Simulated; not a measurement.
**Run report: EuRhSi3, single-point calculation**

EuRhSi3 (5 atoms in the cell), computed with DFT PBEsol, scalar-relativistic, plane waves, PAW, spin-polarised.

The structure derives from a Materials Project entry. Figures and captions count atoms from 1; the log counts them from 0 in places.

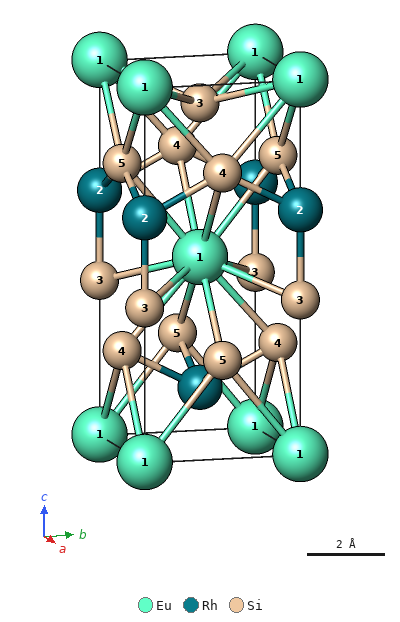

Figure 1. The structure as given in the input (ball-and-stick view of the cell 2 times as large as that of the calculation, set on its symmetry axes, seen slightly off an axis; atoms are numbered from 1 in the order of the input). An atom can appear more than once, as a periodic image.

### Results in brief

```json
{"quantity": "outcome", "value": "converged"}
{"quantity": "space group (tolerance 0.01 Å)", "value": "I4mm (107)"}
{"quantity": "electrons treated", "value": "46"}
{"quantity": "free energy", "value": "−16871.7170 eV"}
{"quantity": "Fermi energy", "value": "12.658 eV"}
{"quantity": "gap on the k-point mesh", "value": "none (metallic)"}
{"quantity": "net moment of the cell", "value": "6.65 μB"}
{"quantity": "integrated absolute moment", "value": "6.86 μB"}
{"quantity": "pressure", "value": "−4.52 GPa"}
{"quantity": "largest force (length of the vector)", "value": "0.280 eV/Å"}
{"quantity": "hardware", "value": "8 threads of Intel Xeon (Sapphire Rapids), 64 GiB of memory available, shared host"}
{"quantity": "wall time", "value": "6.2 s (CPU time 40 s)"}
{"quantity": "peak memory", "value": "0.64 GiB"}
```

### Remarks

The electronic state found may not be the lowest one.

### Input file
```yaml
crystal:
  lattice:
    - [-2.11240721, 2.11240721, 4.95889802]
    - [2.11240721, -2.11240721, 4.95889802]
    - [2.11240721, 2.11240721, -4.95889802]
  atoms:
    - { symbol: Eu, position: [0.00259522, 0.00259522, 0.0], spin: 7.0 }
    - { symbol: Rh, position: [0.65464475, 0.65464475, 0.0] }
    - { symbol: Si, position: [0.41406473, 0.41406473, 0.0] }
    - { symbol: Si, position: [0.26334815, 0.76334815, 0.5] }
    - { symbol: Si, position: [0.76334815, 0.26334815, 0.5] }
basis:
  ecutwfc: 420
kpoints:
  mp_grid: { grid: [6, 6, 6] }
hamiltonian:
  xc: pbesol
scf:
  occupations: { method: gaussian, width: 0.1 }
  lower_state_search: "off"
output:
  forces: true
  stress: true
  eigenvalues: true
  populations: true
  hubbard: { sites: [{ species: Eu, l: f }] }
magnetization:
  spin_polarized: true
```

Command:
```bash
dft run input.yaml --threads 8 --pin off --max-ram 14336MiB --backend cpu --events-out ev --progress --plain --runs-dir out
```

### Output
```
Eu: projections on atomic orbitals take those of the free atom [Kr 4d10] 4f7 5s2 5p6 5d0 6s2, of charge +0.00 (hamiltonian.pseudopotentials.projection_atoms); the dataset's partial waves leave at most 1.0e-3 of an orbital's norm unspanned inside its sphere
Engine: dft, x86_64-unknown-linux-gnu
Pseudopotentials: kind: paw
Pseudopotential: Eu, paw, valence charge 17, recommended cutoff 420 eV (normal), Eu.paw
Pseudopotential: Rh, paw, valence charge 17, recommended cutoff 420 eV (normal), Rh.paw
Pseudopotential: Si, paw, valence charge 4, recommended cutoff 420 eV (normal), Si.paw
Functional definition: PBEsol
  exchange = pbesol_x
  correlation = pbesol_c
Crystal: 5 atoms, lattice volume = 88.512 Å³
Basis set: ecut = 420 eV, 1693 PW (Γ), exchange–correlation on 80×80×80 points (8 copies of the dense FFT grid, shifted against one another)
Bands: 32, of which v1, the nominal top of the filled ones, is band 23 counted from 1 (22 counted from 0)
Symmetry: 8 space group operations
Space group: I4mm (ITA 107), of the structure as read, at distance tolerance 4.5e-5 Å
Magnetic group: BNS 107.227 (UNI 887), of the structure as read, at distance tolerance 4.5e-5 Å
k-points: 30 of 216 (time reversal used)
Non-local potential: Eu, projectors of the file, l = 0: 3, l = 1: 2, l = 2: 2, l = 3: 3
Non-local potential: Rh, projectors of the file, l = 0: 3, l = 1: 2, l = 2: 2, l = 3: 1
Non-local potential: Si, projectors of the file, l = 0: 2, l = 1: 2, l = 2: 2
PAW form: soft (Blöchl's): semilocal exchange-correlation on the pseudo side does not see the compensation charge
PAW frozen core: Eu, regenerated for the run's functional, and the local potential with it (the file was generated under x = pbe(κ = 0.804, μ = 0.2195149727645171), c = pbe(β = 0.06672455060314922))
PAW frozen core: Rh, regenerated for the run's functional, and the local potential with it (the file was generated under x = pbe(κ = 0.804, μ = 0.2195149727645171), c = pbe(β = 0.06672455060314922))
PAW frozen core: Si, regenerated for the run's functional, and the local potential with it (the file was generated under x = pbe(κ = 0.804, μ = 0.2195149727645171), c = pbe(β = 0.06672455060314922))
PAW one-centre angular grid: Eu, 590 points (default); XC on 64 Gauss nodes
PAW one-centre angular grid: Rh, 590 points (default); XC on 64 Gauss nodes
PAW one-centre angular grid: Si, 110 points (default); XC on 64 Gauss nodes
Initial density: superposition of atomic densities (chi_scale 0.1, normalization cell)
Starting moments: Σ|m| = 7 μB on 1 of 5 sites
Initial wavefunctions: pseudopotential atomic-orbital guess
Functional: x = pbesol(κ = 0.804, μ = 0.12345679012345678), c = pbesol(β = 0.046)
SCF iter   1: F=—  HF=-16870.334779 eV  |F-HF|=—  |Δ(HF+E_count)|=         —  Δρ=2.10e-1 (↑2.10e-1 ↓1.65e-1)  dr2=7.93e0  dr2_m=2.74e1  M=7.058 μB ∫|m|=7.381 μB  β_m=1.00  ethr=3.10e-3  ⟨swp⟩=6.3  Hψ=8466  notcnv=0
preconditioner: auto → Kerker (q_TF=auto, 2.446 Å⁻¹)  [metal: Δε(μ)=0.018 eV  Ē_g=8.413 eV  σ=0.100 eV  W_gap=0.10  n_scr=22 (ndim 8)  ℏωp=23.7 eV  f_vac=0.000  D(μ)=1.74/eV (n_scr^D=10)]
spin=Collinear: Kerker preconditioning applied to the charge; magnetization (m = ρ↑ − ρ↓) channel mixes plain (no charge-response kernel on spin).
SCF iter   2: F=—  HF=-16863.608617 eV  |F-HF|=—  |Δ(HF+E_count)|=    6.73e0  Δρ=3.97e-2 (↑3.97e-2 ↓2.09e-2)  dr2=3.02e0  dr2_m=1.38e-1  M=6.289 μB ∫|m|=6.525 μB  β_m=0.30  ethr=3.10e-3  ⟨swp⟩=3.5  Hψ=5411  notcnv=0  defer=81
SCF iter   3: F=—  HF=-16867.428829 eV  |F-HF|=—  |Δ(HF+E_count)|=    3.82e0  Δρ=5.21e-2 (↑5.21e-2 ↓1.45e-2)  dr2=1.97e0  dr2_m=7.16e-1  M=6.916 μB ∫|m|=7.185 μB  β_m=1.00  ethr=3.10e-3  ⟨swp⟩=2.8  Hψ=3912  notcnv=0  defer=77
SCF iter   4: F=—  HF=-16869.496935 eV  |F-HF|=—  |Δ(HF+E_count)|=    2.07e0  Δρ=1.89e-2 (↑1.89e-2 ↓8.85e-3)  dr2=5.41e-1  dr2_m=4.56e-2  M=6.797 μB ∫|m|=7.002 μB  β_m=1.00  ethr=3.10e-3  ⟨swp⟩=3.1  Hψ=4225  notcnv=0  defer=84
SCF iter   5: F=—  HF=-16871.147624 eV  |F-HF|=—  |Δ(HF+E_count)|=    1.65e0  Δρ=1.26e-1 (↑1.26e-1 ↓9.38e-3)  dr2=1.54e1  dr2_m=3.27e0  M=5.561 μB ∫|m|=5.776 μB  β_m=0.30  ethr=1.18e-3  ⟨swp⟩=3.6  Hψ=4740  notcnv=0  defer=138
SCF iter   6: F=—  HF=-16871.119727 eV  |F-HF|=—  |Δ(HF+E_count)|=   2.79e-2  Δρ=2.70e-2 (↑2.70e-2 ↓1.14e-2)  dr2=2.31e-1  dr2_m=2.96e-1  M=6.766 μB ∫|m|=6.955 μB  β_m=1.00  ethr=1.18e-3  ⟨swp⟩=3.8  Hψ=4937  notcnv=0  defer=84
SCF iter   7: F=—  HF=-16871.267739 eV  |F-HF|=—  |Δ(HF+E_count)|=   1.48e-1  Δρ=8.53e-3 (↑8.53e-3 ↓1.66e-3)  dr2=8.31e-2  dr2_m=1.22e-2  M=6.727 μB ∫|m|=6.926 μB  β_m=1.00  ethr=5.03e-4  ⟨swp⟩=2.4  Hψ=2621  notcnv=0  defer=84
SCF iter   8: F=—  HF=-16871.509515 eV  |F-HF|=—  |Δ(HF+E_count)|=   2.42e-1  Δρ=5.42e-3 (↑5.42e-3 ↓1.25e-3)  dr2=1.94e-2  dr2_m=8.32e-3  M=6.607 μB ∫|m|=6.825 μB  β_m=0.30  ethr=1.81e-4  ⟨swp⟩=2.7  Hψ=3402  notcnv=0  defer=84
Mixer restart at iter 8: flushing history
spin-set hold released at iteration 8 (site moments contracting): the magnetisation degrees of freedom join the quasi-Newton model from the next iteration; the mixer history was flushed
SCF iter   9: F=—  HF=-16871.618909 eV  |F-HF|=—  |Δ(HF+E_count)|=   1.09e-1  Δρ=8.43e-3 (↑8.43e-3 ↓1.42e-3)  dr2=8.34e-2  dr2_m=1.16e-2  M=6.732 μB ∫|m|=6.929 μB  β_m=0.65  ethr=4.22e-5  ⟨swp⟩=2.3  Hψ=3064  notcnv=0  defer=86
SCF iter  10: F=—  HF=-16871.730029 eV  |F-HF|=—  |Δ(HF+E_count)|=   1.11e-1  Δρ=2.45e-2 (↑2.45e-2 ↓2.14e-3)  dr2=5.36e-1  dr2_m=1.30e-1  M=6.477 μB ∫|m|=6.665 μB  β_m=0.51  ethr=4.22e-5  ⟨swp⟩=3.0  Hψ=4066  notcnv=0  defer=106
SCF iter  11: F=—  HF=-16871.716856 eV  |F-HF|=—  |Δ(HF+E_count)|=   1.32e-2  Δρ=1.07e-3 (↑1.07e-3 ↓5.69e-4)  dr2=3.00e-4  dr2_m=5.24e-4  M=6.647 μB ∫|m|=6.853 μB  β_m=0.63  ethr=4.22e-5  ⟨swp⟩=2.4  Hψ=3200  notcnv=0  defer=107
SCF iter  12: F=—  HF=-16871.717048 eV  |F-HF|=—  |Δ(HF+E_count)|=   1.92e-4  Δρ=1.05e-3 (↑1.05e-3 ↓2.13e-4)  dr2=7.30e-4  dr2_m=3.03e-4  M=6.641 μB ∫|m|=6.852 μB  β_m=0.63  ethr=6.53e-7  ⟨swp⟩=1.8  Hψ=2464  notcnv=0  defer=105
SCF iter  13: F=—  HF=-16871.717033 eV  |F-HF|=—  |Δ(HF+E_count)|=   1.51e-5  Δρ=2.19e-4 (↑2.19e-4 ↓2.45e-5)  dr2=5.19e-5  dr2_m=8.73e-6  M=6.646 μB ∫|m|=6.857 μB  β_m=0.72  ethr=6.53e-7  ⟨swp⟩=2.0  Hψ=2081  notcnv=0  defer=105
SCF iter  14: F=—  HF=-16871.717032 eV  |F-HF|=—  |Δ(HF+E_count)|=   5.07e-7  Δρ=8.30e-5 (↑8.30e-5 ↓1.20e-5)  dr2=7.14e-6  dr2_m=1.28e-6  M=6.647 μB ∫|m|=6.859 μB  β_m=0.64  ethr=1.13e-7  ⟨swp⟩=1.0  Hψ=1845  notcnv=0  defer=105
SCF iter  15: F=—  HF=-16871.717032 eV  |F-HF|=—  |Δ(HF+E_count)|=   3.55e-7  Δρ=1.34e-5 (↑1.34e-5 ↓6.10e-6)  dr2=2.62e-7  dr2_m=3.97e-8  M=6.648 μB ∫|m|=6.859 μB  β_m=0.65  ethr=1.55e-8  ⟨swp⟩=1.0  Hψ=1832  notcnv=0  defer=105
SCF iter  16: F=—  HF=-16871.717032 eV  |F-HF|=—  |Δ(HF+E_count)|=   4.15e-8  Δρ=1.94e-5 (↑1.94e-5 ↓3.64e-6)  dr2=4.53e-7  dr2_m=6.90e-8  M=6.648 μB ∫|m|=6.859 μB  β_m=0.65  ethr=2.17e-10  ⟨swp⟩=11.7  Hψ=9198  notcnv=0
SCF iter  17: F=-16871.717032 eV  HF=-16871.717032 eV  |F-HF|=9.82e-11  |Δ(HF+E_count)|=   2.38e-8  Δρ=8.86e-7 (↑7.85e-7 ↓8.86e-7)  dr2=2.59e-9  dr2_m=2.29e-10  M=6.648 μB ∫|m|=6.859 μB  ethr=2.17e-10  ⟨swp⟩=3.0  Hψ=6313  notcnv=0
SCF 1 converged in 17 iterations: F = -16871.717032 eV  dr2 = 2.59e-9
  greatest PAW one-centre occupation: 1.000 electrons in one spin orbital (limit 2), on the Rh atom at site 1 (counted from 0), in its partial waves of l = 0
```

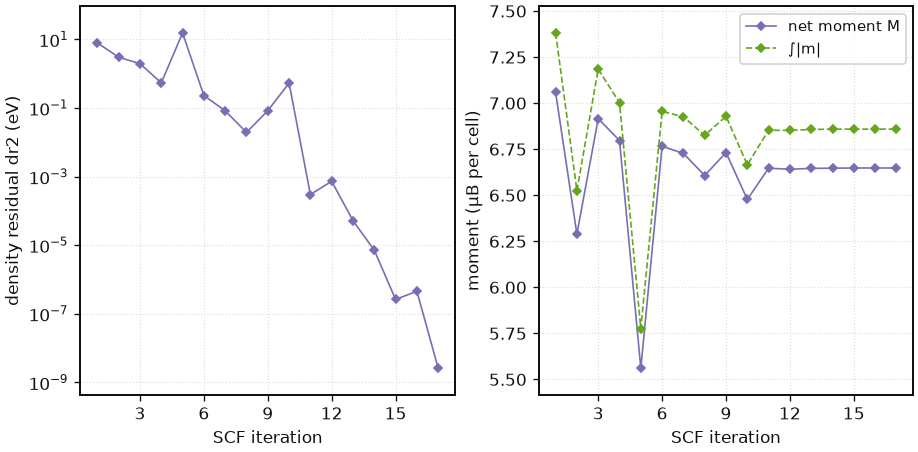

Figure 2. Convergence of the self-consistent field: density residual dr2 and magnetic moment against the SCF iteration. The residual falls unevenly and jumps up by a factor of two or more 4 times on the way down. The net moment goes from 7.1 to 6.6 μB per cell, with excursions between 5.6 and 7.1 on the way.

```
SCF converged after 17 iterations
Magnetization: 6.6483 μB (26.3242 up, 19.6758 down)
Absolute magnetization: 6.8590 μB (∫|ρ↑−ρ↓|, with the PAW one-centre terms)
Spin contamination: 0.1493 ħ² per cell (⟨S²⟩ above its minimum at these occupations)
Per-site moments (μB) at R_I (Å): [(6.5881762143328375, 1.2844232921394856), (-0.025042359548442875, 0.9782913730669324), (-0.012953052148857967, 0.9842347224843877), (-0.01663365373034517, 0.9782913730669324), (-0.016633653730345244, 0.9782913730669324)]
Free energy (F): -16871.717032 eV
Harris-Foulkes:  -16871.717032 eV  (|F-HF|=9.82e-11)
Internal energy: -16871.703103 eV  (E = F + TS)
E sigma→0 (E₀):  -16871.710068 eV
Entropy (-TS):   -0.013929 eV (-2.786 meV/atom)
Fermi energy:    12.658082 eV
--- Per-component energies (eV) ---
  E_band       = -145.417340
  E_kinetic    = 1057.605662
  E_local      = -4598.429759  (includes V_loc(G=0)·N_el)
  E_nonlocal   = 893.424675
  E_hartree    = 1812.227926
  E_xc         = -567.738180
  E_vxc        = -630.127651  (∫ρ·V_xc dr)
  E_paw        = -11299.970925  (= ΣΔE_a)
  E_vpaw       = -492.346665  (= ΣTr[D̂ρ^β])
  E_aug_tail   = 0.000893  (compensation charges beyond the density's cutoff)
  E_ewald      = -4169.781108
  E_core_change = 0.957713  (= ΣΔE_core)
  E_smearing   = -0.013929  (= −TS)
  E_closure    = 0.000000  (closes the sum)
  Σ components = -16871.717032   (vs F -16871.717032, Δ=0.00e0)
--- Forces (eV/Å), atoms counted from 1 ---
  atom   1  Eu     0.00000000     0.00000000    -0.14053914
  atom   2  Rh     0.00000000     0.00000000     0.03792177
  atom   3  Si    -0.00000000     0.00000000     0.28038201
  atom   4  Si    -0.00000000    -0.00000000    -0.08888684
  atom   5  Si     0.00000000    -0.00000000    -0.08888684
  max |Σ_I F_I| component: 9.03e-6 eV/Å
--- Stress (GPa, compression-positive) ---
       -4.455354       0.000000      -0.000000
        0.000000      -4.455354      -0.000000
       -0.000000       0.000000      -4.661242
  P = ⅓ Tr σ = -4.5240 GPa (-45.240 kbar)
--- Band table (eV; the first three rows and the last of 60) ---
  k-point 0 ↑: bands = ["-65.8258", "-33.7932", "-33.7932", "-33.7747", "-28.3284", "-7.1365", "-7.0110", "-7.0110", "1.0555", "6.2922", "6.5655", "7.8418", "7.8418", "9.0338", "9.8662", "9.8804", "10.2238", "11.1920", "11.1920", "12.1181", "12.1181", "12.3074", "12.3074", "12.3393", "12.4162", "12.4327", "13.6717", "13.6939", "13.6939", "14.5814", "15.9794", "17.0677"]
  k-point 1 ↑: bands = ["-65.8258", "-33.7939", "-33.7938", "-33.7745", "-28.3262", "-7.1281", "-7.0511", "-7.0420", "1.5189", "5.7322", "6.2817", "7.5196", "8.1885", "9.3454", "9.5842", "9.9737", "10.3777", "11.0966", "11.6104", "11.7723", "12.1043", "12.2935", "12.3103", "12.3744", "12.4022", "12.4476", "12.5190", "13.1121", "14.5322", "15.5915", "15.8980", "16.8351"]
  k-point 2 ↑: bands = ["-65.8257", "-33.7951", "-33.7950", "-33.7741", "-28.3222", "-7.1214", "-7.1065", "-7.1033", "2.7223", "4.7998", "5.7285", "7.5295", "8.5086", "8.8026", "9.2076", "9.7709", "10.5181", "10.7898", "10.8007", "11.3452", "12.2679", "12.3104", "12.3139", "12.3386", "12.3549", "12.3805", "12.3989", "14.9668", "15.3542", "15.8647", "16.9546", "17.0169"]
  k-point 29 ↓: bands = ["-65.8447", "-33.8098", "-33.8098", "-33.8006", "-25.3816", "-5.0703", "-4.8343", "-4.8343", "1.8053", "4.9736", "6.3066", "8.2289", "8.2289", "8.3790", "9.9409", "10.3872", "10.3872", "10.8241", "12.5161", "14.3478", "14.3478", "14.8197", "15.1148", "16.0694", "16.1394", "16.2620", "16.5282", "16.5282", "16.5816", "16.5816", "17.1064", "17.1333"]
--- Löwdin populations: 5 sites ---
  site symbol       q [e]    m [muB]
     0     Eu     17.1945     6.7757
     1     Rh     16.8395    -0.0277
     2     Si      3.9311    -0.0355
     3     Si      3.8759    -0.0339
     4     Si      3.8759    -0.0339
  spilling = 0.006159 (of n_electrons = 46.000000)
--- Occupation matrices: 1 shell (Löwdin-built; ε = 2.00e-2, provisional) ---
  Eu0 f_4F: site group C4v (4mm)
  Eu0 f_4F up     Tr n = 6.6789  λ = 0.919 0.948 0.948 0.949 0.952 0.982 0.982  [z3 1.00 A1(1.00) | 4× z(x2-y2) 0.25 E(0.50) | 2× xz2 0.47 E(1.00)]
  Eu0 f_4F dn     Tr n = 0.0509  λ = 0.005 0.005 0.007 0.008 0.008 0.009 0.010  [7× z3 0.14 E(0.57)]
  Tr n, λ and their labels are of the run-group-symmetrised matrices; stabiliser: 8 of 16 elements of G0×{1,Θ} (closed), max defect 2.6e-15 at τ = 4.2e-3
```

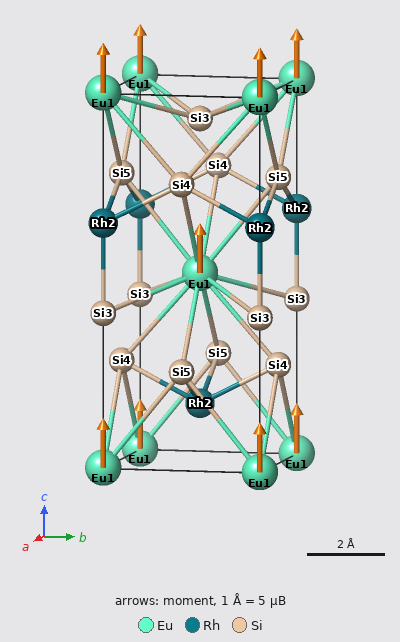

Figure 3. Magnetic moments of the sites as orange arrows (ball-and-stick view of the cell 2 times as large as that of the calculation, set on its symmetry axes, seen slightly off an axis; atoms are numbered from 1 in the order of the input); small moments hardly show. The run is collinear, so the axis drawn is arbitrary. Site moments: Eu1 (6.59 μB). They are counted near the atoms and needn't add up to the moment of the cell.

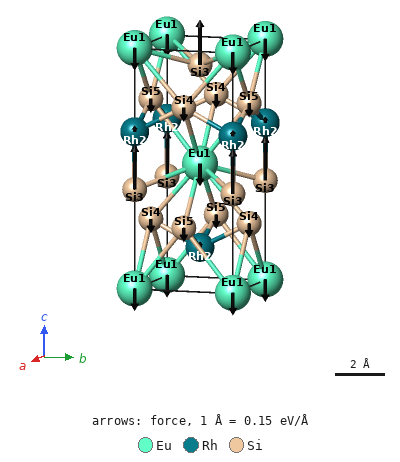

Figure 4. Forces on the atoms as black arrows (ball-and-stick view of the cell 2 times as large as that of the calculation, set on its symmetry axes, seen slightly off an axis; atoms are numbered from 1 in the order of the input). The largest act on Si3 (0.28 eV/Å); Eu1 (0.14 eV/Å); Si4, Si5 (0.09 eV/Å). The geometry is not a stationary point of this energy.
